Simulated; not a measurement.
# FeNi: parallel and opposed starts, part 2 of 2

Wanted: the moments of FeNi and the energy of each order that was tried.

Plane-wave spin-polarised DFT; first run at PBEsol; each input names its own settings.

So far, largest site moment (μB): step 2 (run 1 (ferro ++)) 2.52; step 3 (run 2 (antiferro q=(0,1/2,1/2) +−−+)) 2.20.

## 4. Run 3 (antiferro q=(1/2,1/2,1/2) +−+−)

Level of this step: PBEsol; plane-wave spin-polarised DFT, collinear, default PAW files, self-consistent single point.

The density is converged from the given moments; the state reached depends on that start.

This order needs a doubled cell of 4 atoms.

This run holds the same structure in another cell (a 4.380 → 8.759 Å, b 8.759 → 8.390 Å, α 16.7 → 17.2°, β 29.3 → 16.7°, γ 33.4 → 16.7°).

File input.yaml:

```yaml
crystal:
  lattice:
    - [2.5158644752, 1.452535032, 8.2632961254]
    - [0.0, 1.452535032, 8.2632961254]
    - [1.2579322376, -0.726267516, 8.2632961254]
  atoms:
    - { symbol: Fe, position: [0.0, 0.0, 0.0], spin: 2.8 }
    - { symbol: Fe, position: [0.5, 0.0, 0.0], spin: -2.8 }
    - { symbol: Ni, position: [0.75, 0.5, 0.5], spin: 1.0 }
    - { symbol: Ni, position: [0.25, 0.5, 0.5], spin: -1.0 }
magnetization:
  spin_polarized: true
kpoints:
  mp_grid: { grid: [8, 16, 16] }
hamiltonian:
  xc: pbesol
scf:
  occupations: { method: fermi_dirac, width: 0.1 }
  lower_state_search: "off"
checkpoint:
  write: ground.run
  compress: false
  write_wavefunctions: false
  write_every: 100000
```

On the command line:

```
dft run input.yaml --threads 2 --pin off --max-ram 5120MiB --backend cpu --events-out ev --progress --plain --runs-dir out
```

Numbers of over 12 decimals in the logs are rounded to 6 here.

The program printed:

```text
[...]
Crystal: 4 atoms, lattice volume = 45.296 Å³
Basis set: ecut = 420 eV, 891 PW (Γ), FFT grids on a1−a3, a2−a3, a3
Bands: 46, of which v1, the nominal top of the filled ones, is band 34 counted from 1 (33 counted from 0)
Symmetry: 6 space group operations
[...]
k-points: 213 of 2048 (time reversal used)
[...]
Absolute magnetization: 5.2704 μB (∫|ρ↑−ρ↓|, with the PAW one-centre terms)
[...]
Per-site moments (μB) at R_I (Å): [(2.475726, 1.037794), (-2.475726, 1.037794), (6.02861925308909e-5, 1.037794), (-6.0286192532582744e-5, 1.037794)]
Free energy (F): -20507.451683 eV
[...]
Internal energy: -20507.269678 eV  (E = F + TS)
E sigma→0 (E₀):  -20507.360681 eV
Entropy (-TS):   -0.182005 eV (-45.501 meV/atom)
Fermi energy:    17.947023 eV
[...]
[key lines of the parts left out:]
SCF converged after 23 iterations
Magnetization: 0.0000 μB (34.0000 up, 34.0000 down)
```

Wall time 40 s (2 threads of Arm Neoverse V2, shared host); peak memory 0.71 GiB; 78 s of CPU time.

Site moment by atom:

```tsv
atom	site moment (μB)
Fe1	2.48
Fe2	-2.48
Ni3	0.00
Ni4	0.00
```

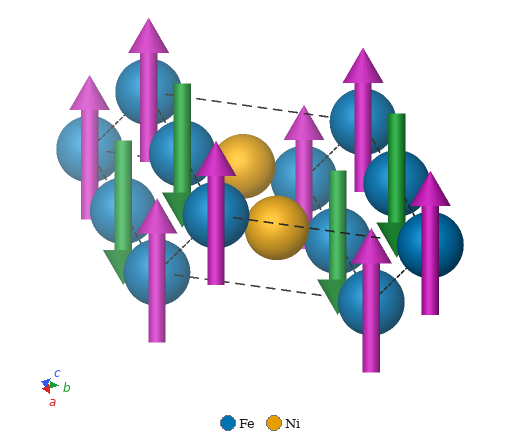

Site moment as arrows, the longest 2.48 μB. Up and down stand for the sign. Arrows give size and sign along the axis of quantisation, drawn up and down the page. The two directions have two colours. Some periodic images of atoms are drawn too.

The run ends antiferromagnetic, with moments up to 2.48 μB; some typed moments fell under 0.15 μB, 33.9 meV an atom above the first run in free energy.

## 5. Order 4, typed as antiferro q=(0,1/2,1/2) +−+−

A self-consistent run from these starting moments shows which magnetic state they lead to.

The cell is doubled to 4 atoms to hold this order.

input.yaml, the sections that differ from step 4:

```yaml
crystal:
  lattice:
    - [1.2579322376, 0.726267516, 4.1316480627]
    - [-2.5158644752, 1.452535032, 8.2632961254]
    - [-1.2579322376, -0.726267516, 8.2632961254]
  atoms:
    - { symbol: Fe, position: [0.0, 0.0, 0.0], spin: 2.8 }
    - { symbol: Fe, position: [0.0, 0.5, 0.0], spin: -2.8 }
    - { symbol: Ni, position: [0.5, 0.0, 0.5], spin: 1.0 }
    - { symbol: Ni, position: [0.5, 0.5, 0.5], spin: -1.0 }
kpoints:
  mp_grid: { grid: [16, 8, 16] }
# magnetization, hamiltonian, scf, checkpoint: as in step 4
```

The program printed:

```text
[...]
Crystal: 4 atoms, lattice volume = 45.296 Å³
Basis set: ecut = 420 eV, 907 PW (Γ), FFT grids on a1, a2−a3, −2a1+a3
Bands: 46, of which v1, the nominal top of the filled ones, is band 34 counted from 1 (33 counted from 0)
Symmetry: 4 space group operations
[...]
k-points: 586 of 2048
[...]
Starting moments: Σ|m| = 7.6 μB on 4 of 4 sites
[...]
Absolute magnetization: 4.9813 μB (∫|ρ↑−ρ↓|, with the PAW one-centre terms)
[...]
Per-site moments (μB) at R_I (Å): [(2.196290, 1.037794), (-2.196290, 1.037794), (-0.201525, 1.037794), (0.201525, 1.037794)]
Free energy (F): -20507.225884 eV
[...]
Internal energy: -20506.998573 eV  (E = F + TS)
E sigma→0 (E₀):  -20507.112229 eV
Entropy (-TS):   -0.227311 eV (-56.828 meV/atom)
Fermi energy:    17.975491 eV
[...]
[key lines of the parts left out:]
SCF converged after 22 iterations
Magnetization: 0.0000 μB (34.0000 up, 34.0000 down)
```

Run time: 48 s. Hardware: 2 threads; peak memory 1.4 GiB.

The run ends antiferromagnetic, with moments up to 2.20 μB; some typed moments turned over, 90.4 meV an atom above the first run in free energy.

## 6. Energies of the orders

Lowest of the starts tried; no proof of the ground state; «order kept» is no where a typed moment turned over or fell under 0.15 μB. Ranking, by row:

```tsv
typed order	final state	order kept	energy over the lowest (meV an atom)	energy (meV a magnetic atom)	largest moment (μB)	net moment (μB a cell)	atoms
ferro ++	ferromagnetic	yes	0	0	2.519	3.185	2
antiferro q=(1/2,1/2,1/2) +-+-	antiferromagnetic	no	33.94	33.94	2.476	0	4
antiferro q=(0,1/2,1/2) +-+-	antiferromagnetic	no	90.39	90.39	2.196	0	4
antiferro q=(0,1/2,1/2) +--+	antiferromagnetic	yes	90.39	90.39	2.196	0	4
```

## 7. Outcome

```yaml
lowest_state_found: ferromagnetic (typed ferro ++)
largest_site_moment_in_that_state: 2.52 μB
net_moment_a_cell_in_that_state: 3.19 μB
next_state: antiferromagnetic, 33.9 meV a magnetic atom higher
```

Of the runs that finished, the ferromagnetic state from the start «ferro ++» lies lowest, with moments up to 2.52 μB, 34 meV a magnetic atom below the next, an antiferromagnetic state. 2 of 4 starts lost or turned typed moments, so their energies belong to the state reached, not the one typed. These are free energies at a smearing of 0.1 eV; extrapolated to zero width the step to the next state is 40.7 meV a magnetic atom.

What this leaves open: Only free energies at a smearing of 0.1 eV are compared; with states at the Fermi level the differences shift at zero width. Only 3 distinct end states were reached, which is no proof of the ground state: further patterns and wavevectors are not in the ranking. The cell is a computed entry of a database, at its computed volume; whether it is the phase that this substance takes at low temperature was not checked, so the results belong to this structure alone. The program's own search for lower states was off in the run that this rests on.

[Logs and program files are shortened in this print: banners, set-up blocks, solver, clock and traceback lines can be left out without a mark of their own.]

[Logs are printed without paths, hosts, clocks, repeated set-up lines and the standing remarks that a program may print on its own settings, such as how far it seeks lower states.]

[Hosts, paths, dates, database ids (printed as entryN), source tags and the programs' standing remarks are cut or masked in the printed files.]

[Where a cell is said to come from a database of computed structures, the database is the Materials Project.]
